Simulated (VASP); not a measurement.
# MgF2 (Sellaite): gap against volume and shear, part 4 of 4

Aim: follow the gap and pressure of MgF2 (Sellaite) through compression, expansion and shear. All runs use LDA. Left out of this account: 1 further run (fields: a reference on another mesh). The start is a cell from a database of measured crystal structures.

VASP 6.6.1; LDA; plane waves and PAW (Mg, F).

So far, least gap on mesh and path (eV): step 2 (bands, cell as listed) 6.75; step 3 (cell volume +4.0 %) 6.49; step 4 (cell volume +8.0 %) 6.24; step 5 (bands, sheared, principal strains -1.3, -0.2, +1.5 %) 6.74; step 6 (cell volume -4.0 %) 7.04.

## Step 7: Bands, volume times 0.92

The cell is scaled evenly once more. A prediction first. A parabola through the 4 pressures of evenly scaled cells so far, P = -6.22 -93.9 t +206 t² GPa with t = ln(V/V₁) and V₁ the volume at scale 1, gives 3.04 GPa at t = -0.0834. A straight line through the gaps, 6.758 -6.84 t eV, gives 7.33 eV.

The input, INCAR:

```
SYSTEM = MgF2
PREC = Accurate
ENCUT = 520
EDIFF = 1E-06
NELM = 100
ISMEAR = -1
SIGMA = 0.05
LREAL = .FALSE.
ALGO = Normal
GGA = CA
NBANDS = 32
LORBIT = 11
LWAVE = .FALSE.
LCHARG = .FALSE.
KPAR = 4
```

The input, POSCAR:

```
MgF2
1.0
    4.4982233213      0.0000000000      0.0000000000
    0.0000000000      4.4982233213      0.0000000000
    0.0000000000      0.0000000000      2.9683410976
Mg F
2 4
Direct
    0.0000000000      0.0000000000      0.0000000000
    0.5000000000      0.5000000000      0.5000000000
    0.3030000000      0.3030000000      0.0000000000
    0.1970000000      0.8030000000      0.5000000000
    0.6970000000      0.6970000000      0.0000000000
    0.8030000000      0.1970000000      0.5000000000
```

The input, KPOINTS:

```
Automatic mesh
0
Gamma
5 5 8
0 0 0
```

The input, KPOINTS_OPT:

```
Line mode
16
Line-mode
Reciprocal
  0.00000000   0.00000000   0.00000000 GAMMA
  0.00000000   0.50000000   0.00000000 X

  0.00000000   0.50000000   0.00000000 X
  0.50000000   0.50000000   0.00000000 M

  0.50000000   0.50000000   0.00000000 M
  0.00000000   0.00000000   0.00000000 GAMMA

  0.00000000   0.00000000   0.00000000 GAMMA
  0.00000000   0.00000000   0.50000000 Z

  0.00000000   0.00000000   0.50000000 Z
  0.00000000   0.50000000   0.50000000 R

  0.00000000   0.50000000   0.50000000 R
  0.50000000   0.50000000   0.50000000 A

  0.50000000   0.50000000   0.50000000 A
  0.00000000   0.00000000   0.50000000 Z

  0.00000000   0.50000000   0.00000000 X
  0.00000000   0.50000000   0.50000000 R

  0.50000000   0.50000000   0.00000000 M
  0.50000000   0.50000000   0.50000000 A
```

Potentials, in the order of the species: Mg and F (LDA family, release 64).

Started as:

```
$ mpirun -np 4 vasp_std
```

Log:

```text
[... set-up lines as in an earlier step ...]
 entering main loop
       N       E                     dE             d eps       ncg     rms          rms(c)
DAV:   1     0.136834121891E+03    0.13683E+03   -0.17352E+04  2032   0.950E+02
DAV:   2    -0.320916017899E+02   -0.16893E+03   -0.16423E+03  2288   0.246E+02
DAV:   3    -0.375973575407E+02   -0.55058E+01   -0.54865E+01  2296   0.386E+01
DAV:   4    -0.376211628169E+02   -0.23805E-01   -0.23805E-01  2120   0.286E+00
DAV:   5    -0.376212696640E+02   -0.10685E-03   -0.10685E-03  2296   0.176E-01    0.961E+00
DAV:   6    -0.351386983422E+02    0.24826E+01   -0.55338E+00  2120   0.153E+01    0.276E+00
DAV:   7    -0.350906898384E+02    0.48009E-01   -0.69770E-02  2088   0.150E+00    0.177E+00
DAV:   8    -0.350647913235E+02    0.25899E-01   -0.30729E-02  2184   0.142E+00    0.226E-01
DAV:   9    -0.350644634091E+02    0.32791E-03   -0.47162E-04  2256   0.144E-01    0.111E-01
DAV:  10    -0.350644707233E+02   -0.73143E-05   -0.11514E-04  2184   0.685E-02    0.185E-02
DAV:  11    -0.350644672651E+02    0.34583E-05   -0.12620E-05  2224   0.243E-02    0.428E-03
DAV:  12    -0.350644671932E+02    0.71837E-07   -0.20161E-07  1344   0.419E-03
   1 F= -.35064467E+02 E0= -.35064467E+02  d E =-.948745E-11
 Start KPOINTS_OPT (optional k-point list driver)
k-point batch [1-30\144]
       N       E                     dE             ncg
DAV:   1    -0.156906944488E+04   -0.14359E+05     2032
DAV:   2    -0.686214550095E+04   -0.52931E+04     2280
DAV:   3    -0.704773847073E+04   -0.18559E+03     2376
DAV:   4    -0.704854184323E+04   -0.80337E+00     2072
DAV:   5    -0.704854533442E+04   -0.34912E-02     2272
DAV:   6    -0.704854535297E+04   -0.18548E-04     2016
DAV:   7    -0.704854535313E+04   -0.15752E-06     1816
[...]
k-point batch [121-144\144]
       N       E                     dE             ncg
DAV:   1     0.259354852109E+04   -0.28284E+05     1632
DAV:   2    -0.143856719122E+04   -0.40321E+04     1872
DAV:   3    -0.157712123919E+04   -0.13855E+03     1816
DAV:   4    -0.157772510417E+04   -0.60386E+00     1664
DAV:   5    -0.157772780269E+04   -0.26985E-02     1816
DAV:   6    -0.157772781742E+04   -0.14724E-04     1632
DAV:   7    -0.157772781752E+04   -0.98140E-07     1432
```

The job ended after 17 s (4 MPI ranks of AMD EPYC 9R45, shared host; peak memory 0.75 GiB; 65 s of CPU time).

OUTCAR, selected parts (step 7):

```text
   ENCUT  =  520.0 eV  38.22 Ry    6.18 a.u.   8.36  8.36  5.52*2*pi/ulx,y,z

   NELECT =      32.0000    total number of electrons

 E-fermi :   0.0380

 k-point     1 :       0.0000    0.0000    0.0000
  band No.  band energies     occupation
    ...
     12      -2.4116      2.00000
     13      -1.8152      2.00000
     14      -1.3865      2.00000
     15      -1.3865      2.00000
     16      -1.0493      2.00000
     17       6.3037      0.00000
     18      11.3494      0.00000
     19      11.3494      0.00000
     20      12.6740      0.00000
     21      13.5614      0.00000
    ...

  Total        1.0419117      1.0419117      1.5410344     -0.0000000      0.0000000      0.0000000
  in kB       27.7936547     27.7936547     41.1080687     -0.0000000      0.0000000      0.0000000
  external PRESSURE =      32.2317927 kB  Pullay stress =       0.0000000 kB

 POSITION                                       TOTAL-FORCE (eV/Angst)
 -----------------------------------------------------------------------------------
      0.00000      0.00000      0.00000         0.000000      0.000000     -0.000000
      2.24911      2.24911      1.48417         0.000000      0.000000     -0.000000
      1.36296      1.36296      0.00000        -0.063528     -0.063528      0.000000
      0.88615      3.61207      1.48417         0.063528     -0.063528     -0.000000
      3.13526      3.13526      0.00000         0.063528      0.063528     -0.000000
      3.61207      0.88615      1.48417        -0.063528      0.063528     -0.000000
 -----------------------------------------------------------------------------------
    total drift:                                0.000000     -0.000000     -0.000000

  FREE ENERGIE OF THE ION-ELECTRON SYSTEM (eV)
  ---------------------------------------------------
  free  energy   TOTEN  =       -35.0644671932 eV

  energy  without entropy=      -35.0644671932  energy(sigma->0) =      -35.06446719

[... 5 parts as in an earlier step ...]

[... 11 further parts left out ...]
```

Numbers from this step:

```yaml
free_energy_toten: -35.06 eV
fermi_energy: 0.038 eV
pressure: 3.223 GPa
least_gap_on_mesh_and_path: 7.353 eV
least_direct_gap_on_mesh_and_path: 7.353 eV
```

Electronic bands along the path, in eV, zero at the valence-band top; v1 is the highest filled band, c1 the lowest empty one:

```
    point     v4     v3     v2     v1     c1     c2     c3     c4
        Γ  -0.77  -0.34  -0.34   0.00   7.35  12.40  12.40  13.72
        X  -1.07  -1.07  -0.43  -0.43   9.84   9.84  13.66  13.66
        M  -1.05  -1.05  -0.91  -0.91  11.51  11.51  11.76  11.76
        Γ  -0.77  -0.34  -0.34   0.00   7.35  12.40  12.40  13.72
        Z  -1.37  -1.37  -0.99  -0.99  12.19  12.19  15.10  15.10
        R  -0.83  -0.83  -0.77  -0.77  13.01  13.01  13.89  13.89
        A  -0.70  -0.70  -0.53  -0.53  13.34  13.34  13.86  13.86
        Z  -1.37  -1.37  -0.99  -0.99  12.19  12.19  15.10  15.10
jump to X  -1.07  -1.07  -0.43  -0.43   9.84   9.84  13.66  13.66
        R  -0.83  -0.83  -0.77  -0.77  13.01  13.01  13.89  13.89
jump to M  -1.05  -1.05  -0.91  -0.91  11.51  11.51  11.76  11.76
        A  -0.70  -0.70  -0.53  -0.53  13.34  13.34  13.86  13.86
```

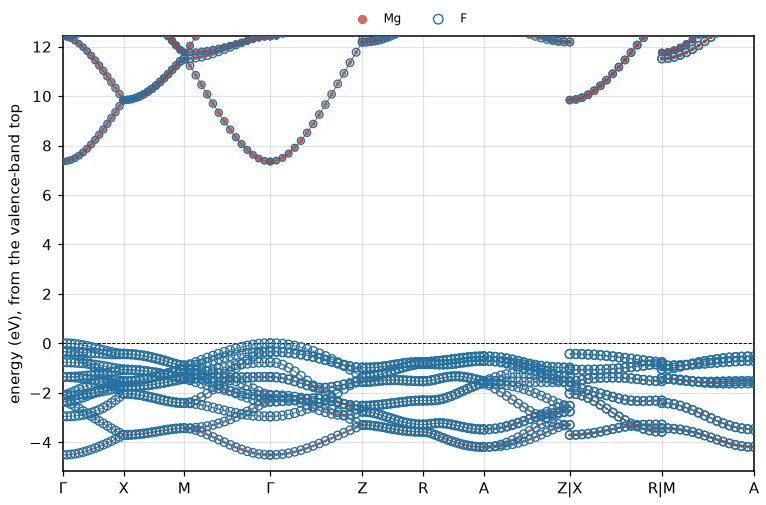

Electronic bands along the path; dots are coloured as in the legend, and their area grows with the weight.

Force by atom:

| atom | x (eV/Å) | y (eV/Å) | z (eV/Å) | size |
| --- | --- | --- | --- | --- |
| Mg1 | 0.0000 | 0.0000 | 0.0000 | 0.0000 |
| Mg2 | 0.0000 | 0.0000 | 0.0000 | 0.0000 |
| F3 | -0.0635 | -0.0635 | 0.0000 | 0.0898 |
| F4 | 0.0635 | -0.0635 | 0.0000 | 0.0898 |
| F5 | 0.0635 | 0.0635 | 0.0000 | 0.0898 |
| F6 | -0.0635 | 0.0635 | 0.0000 | 0.0898 |

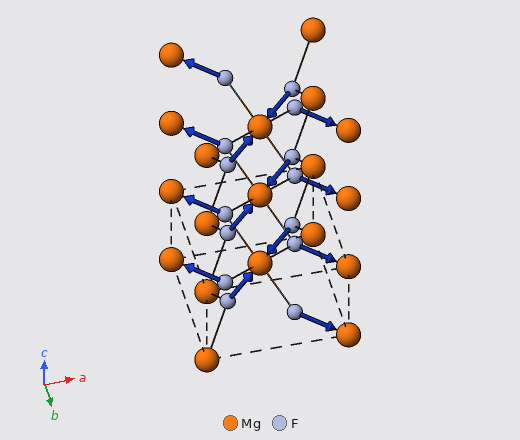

Force as arrows, the longest 0.0898 eV/Å. 1×1×3 cells are drawn. Some periodic images of atoms are drawn too.

The gap is 7.35 eV, direct at Γ. That is +0.60 eV from the cell as listed. The pressure is 3.22 GPa. The parabola predicted 3.04 GPa, -0.19 GPa off. The line predicted a gap of 7.33 eV, -0.02 eV off.

## Step 8: Bands, atoms displaced by up to 0.12 Å

The atoms are moved off their sites at random, as a crude picture of disorder.

INCAR is that of step 7.

The input, POSCAR:

```
MgF2
1.0
    4.6250000000      0.0000000000      0.0000000000
    0.0000000000      4.6250000000      0.0000000000
    0.0000000000      0.0000000000      3.0520000000
Mg F
2 4
Direct
    0.0067400000     -0.0099870000      0.0118080000
    0.4773240000      0.4967180000      0.5202170000
    0.2953100000      0.3095880000     -0.0339710000
    0.1832030000      0.8069540000      0.4906600000
    0.6915070000      0.6908460000     -0.0051170000
    0.8211240000      0.2069790000      0.5167310000
```

KPOINTS is that of step 7.

KPOINTS_OPT is that of step 7.

Started as:

```
$ mpirun -np 4 vasp_std
```

Log:

```text
[... set-up lines as in an earlier step ...]
 entering main loop
       N       E                     dE             d eps       ncg     rms          rms(c)
DAV:   1     0.138026968271E+03    0.13803E+03   -0.17129E+04  6936   0.937E+02
DAV:   2    -0.314704786395E+02   -0.16950E+03   -0.16443E+03  7736   0.241E+02
DAV:   3    -0.373653714548E+02   -0.58949E+01   -0.58737E+01  7896   0.398E+01
DAV:   4    -0.373923170534E+02   -0.26946E-01   -0.26945E-01  7072   0.302E+00
DAV:   5    -0.373924433759E+02   -0.12632E-03   -0.12632E-03  7920   0.190E-01    0.959E+00
DAV:   6    -0.348541055895E+02    0.25383E+01   -0.58509E+00  7280   0.154E+01    0.289E+00
DAV:   7    -0.347966748750E+02    0.57431E-01   -0.64147E-02  7224   0.144E+00    0.181E+00
DAV:   8    -0.347642948024E+02    0.32380E-01   -0.41796E-02  7768   0.162E+00    0.239E-01
DAV:   9    -0.347639059402E+02    0.38886E-03   -0.14812E-03  7424   0.251E-01    0.880E-02
DAV:  10    -0.347639579854E+02   -0.52045E-04   -0.47036E-05  7880   0.516E-02    0.587E-02
DAV:  11    -0.347639559249E+02    0.20605E-05   -0.52337E-05  7608   0.608E-02    0.915E-03
DAV:  12    -0.347639555129E+02    0.41199E-06   -0.90754E-06  7592   0.232E-02
   1 F= -.34763956E+02 E0= -.34763956E+02  d E =-.121823E-10
 Start KPOINTS_OPT (optional k-point list driver)
k-point batch [1-101\144]
       N       E                     dE             ncg
DAV:   1    -0.756055481289E+04   -0.86460E+05     6800
DAV:   2    -0.245696008356E+05   -0.17009E+05     7736
DAV:   3    -0.252080201458E+05   -0.63842E+03     7904
DAV:   4    -0.252109889725E+05   -0.29688E+01     6960
DAV:   5    -0.252110026249E+05   -0.13652E-01     7848
DAV:   6    -0.252110027018E+05   -0.76884E-04     6920
DAV:   7    -0.252110027024E+05   -0.54118E-06     6240
k-point batch [102-144\144]
       N       E                     dE             ncg
DAV:   1     0.534144968623E+05   -0.48178E+05     2896
DAV:   2     0.460861589370E+05   -0.73283E+04     3328
DAV:   3     0.458122579058E+05   -0.27390E+03     3296
DAV:   4     0.458109994229E+05   -0.12585E+01     2976
DAV:   5     0.458109936177E+05   -0.58052E-02     3296
DAV:   6     0.458109935850E+05   -0.32733E-04     2944
DAV:   7     0.458109935848E+05   -0.23488E-06     2624
```

Run time: 28 s. Hardware: 4 MPI ranks; peak memory 1.4 GiB; 1.8 min of CPU time.

Parts of OUTCAR (step 8):

```text
   NELECT =      32.0000    total number of electrons

 E-fermi :  -0.3248

 k-point     1 :       0.0000    0.0000    0.0000
  band No.  band energies     occupation
    ...
     12      -2.6759      2.00000
     13      -2.1348      2.00000
     14      -2.0453      2.00000
     15      -1.8337      2.00000
     16      -1.4165      2.00000
     17       5.1234      0.00000
     18      10.1551      0.00000
     19      10.3124      0.00000
     20      11.6600      0.00000
     21      12.2812      0.00000
    ...

  Total       -2.0465852     -1.8876510     -1.2003732      0.1362313     -0.9449253     -0.1831832
  in kB      -50.2264425    -46.3259449    -29.4590596      3.3433323    -23.1899635     -4.4956063
  external PRESSURE =     -42.0038157 kB  Pullay stress =       0.0000000 kB

 POSITION                                       TOTAL-FORCE (eV/Angst)
 -----------------------------------------------------------------------------------
      0.03117      4.57881      0.03604        -0.906622      0.621929     -0.474443
      2.20762      2.29732      1.58770         1.252006      0.347819     -1.338808
      1.36581      1.43184      2.94832        -0.311128     -0.601673      1.311832
      0.84731      3.73216      1.49749         0.621483     -0.481593      0.423036
      3.19822      3.19516      3.03638        -0.166462      0.199639      0.303218
      3.79770      0.95728      1.57706        -0.489277     -0.086121     -0.224834
 -----------------------------------------------------------------------------------
    total drift:                               -0.001418     -0.000476      0.000825

  FREE ENERGIE OF THE ION-ELECTRON SYSTEM (eV)
  ---------------------------------------------------
  free  energy   TOTEN  =       -34.7639555129 eV

  energy  without entropy=      -34.7639555129  energy(sigma->0) =      -34.76395551

[... 5 parts as in an earlier step ...]

[... 12 further parts left out ...]
```

This step gave:

```
irreducible k-points              : 101
symmetry operations               : 1
free energy (TOTEN)               : -34.76 eV
Fermi energy                      : -0.3248 eV
pressure                          : -4.200 GPa
least gap on mesh and path        : 6.540 eV
least direct gap on mesh and path : 6.540 eV
```

The electronic bands at the labelled points (eV, zero at the valence-band top; v1 is the highest filled band, c1 the lowest empty one):

```
    point     v4     v3     v2     v1     c1     c2     c3     c4
        Γ  -0.72  -0.63  -0.42   0.00   6.54  11.57  11.73  13.08
        X  -1.08  -0.88  -0.63  -0.37   8.84   9.02  12.68  12.94
        M  -1.16  -0.97  -0.77  -0.67  10.32  10.47  10.77  11.09
        Γ  -0.72  -0.63  -0.42   0.00   6.54  11.57  11.73  13.08
        Z  -1.52  -1.31  -0.93  -0.72  11.08  11.35  14.04  14.36
        R  -1.26  -1.11  -0.60  -0.48  11.88  12.16  12.68  13.08
        A  -1.02  -0.93  -0.52  -0.37  12.33  12.53  12.59  13.11
        Z  -1.52  -1.31  -0.93  -0.72  11.08  11.35  14.04  14.36
jump to X  -1.08  -0.88  -0.63  -0.37   8.84   9.02  12.68  12.94
        R  -1.26  -1.11  -0.60  -0.48  11.88  12.16  12.68  13.08
jump to M  -1.16  -0.97  -0.77  -0.67  10.32  10.47  10.77  11.09
        A  -1.02  -0.93  -0.52  -0.37  12.33  12.53  12.59  13.11
```

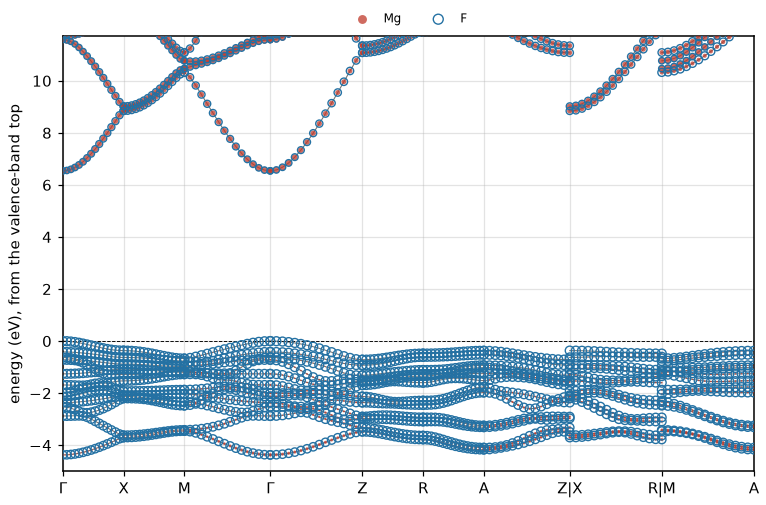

Electronic bands along the path; dots are coloured as in the legend, and their area grows with the weight.

Force by atom:

| atom | x (eV/Å) | y (eV/Å) | z (eV/Å) | size |
| --- | --- | --- | --- | --- |
| Mg1 | -0.91 | 0.62 | -0.47 | 1.20 |
| Mg2 | 1.25 | 0.35 | -1.34 | 1.87 |
| F3 | -0.31 | -0.60 | 1.31 | 1.48 |
| F4 | 0.62 | -0.48 | 0.42 | 0.89 |
| F5 | -0.17 | 0.20 | 0.30 | 0.40 |
| F6 | -0.49 | -0.09 | -0.22 | 0.55 |

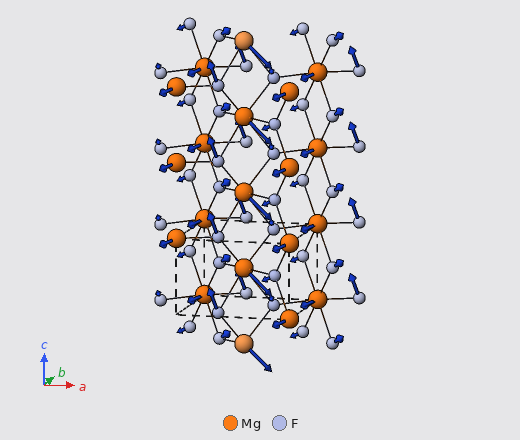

Force as arrows, the longest 1.87 eV/Å. 1×1×3 cells are drawn. Some periodic images of atoms are drawn too.

The gap is 6.54 eV, direct at Γ. That is -0.21 eV from the cell as listed. The pressure is -4.20 GPa, and the symmetry operations fall from 16 to 1.

## Step 9: Side by side

| cell | mesh | pressure (GPa) | gap (eV) | direct gap (eV) |
| --- | --- | --- | --- | --- |
| cell as listed | 5×5×8 | -6.24 | 6.753 | 6.753 |
| volume times 1.04 | 5×5×8 | -9.57 | 6.485 | 6.485 |
| volume times 1.08 | 5×5×8 | -12.23 | 6.236 | 6.236 |
| sheared, principal strains -1.3, -0.2, +1.5 % | 5×5×8 | -6.24 | 6.738 | 6.739 |
| volume times 0.96 | 5×5×8 | -2.04 | 7.042 | 7.042 |
| volume times 0.92 | 5×5×8 | 3.22 | 7.353 | 7.353 |
| atoms displaced by up to 0.12 Å | 5×5×8 | -4.20 | 6.540 | 6.540 |

## Step 10: What came out

```yaml
gap_cell_as_listed: 6.753 eV
gap_volume_times_1p04: 6.485 eV
gap_volume_times_1p08: 6.236 eV
gap_sheared_principal_strains_minus_1p3_minus_0p2_plus_1p5: 6.738 eV
gap_volume_times_0p96: 7.042 eV
gap_volume_times_0p92: 7.353 eV
gap_atoms_displaced_by_up_to_0p12_a: 6.540 eV
bulk_modulus_at_the_listed_volume_shape_and_positions_held: 94.7 GPa
volume_deformation_potential_of_the_gap: -6.95 eV
```

What this shows: At the listed volume the gap of MgF2 (Sellaite) changes by -6.95 eV per unit of ln V, its volume deformation potential under even scaling. A real pressure also changes the shape of this cell, so no pressure coefficient follows. The slope of pressure against ln V at the listed volume gives a bulk modulus of 94.7 GPa at fixed shape and positions, an upper bound since the atoms bear forces (not that of equilibrium, since the cell bears -6.2 GPa there). With sheared, principal strains -1.3, -0.2, +1.5 %, the least gap on mesh and path moves by -0.01 eV. With atoms displaced by up to 0.12 Å, the least gap on mesh and path moves by -0.21 eV. The atoms were not relaxed in the changed cells. Semilocal functionals usually underestimate gaps.

[Lines on the potential files, build, host, timing and source positions are cut from VASP's logs without a mark.]

[Logs are printed without paths, hosts, clocks, repeated set-up lines and the standing remarks that a program may print on its own settings, such as how far it seeks lower states.]

[Hosts, paths, dates, database ids (printed as entryN), source tags and the programs' standing remarks are cut or masked in the printed files.]

[A measured line is paired with the nearest computed mode of its activity, which favours agreement.]

[In band tables of VASP the shares of atoms and orbitals are scaled to a sum of 1 inside the atoms' spheres.]
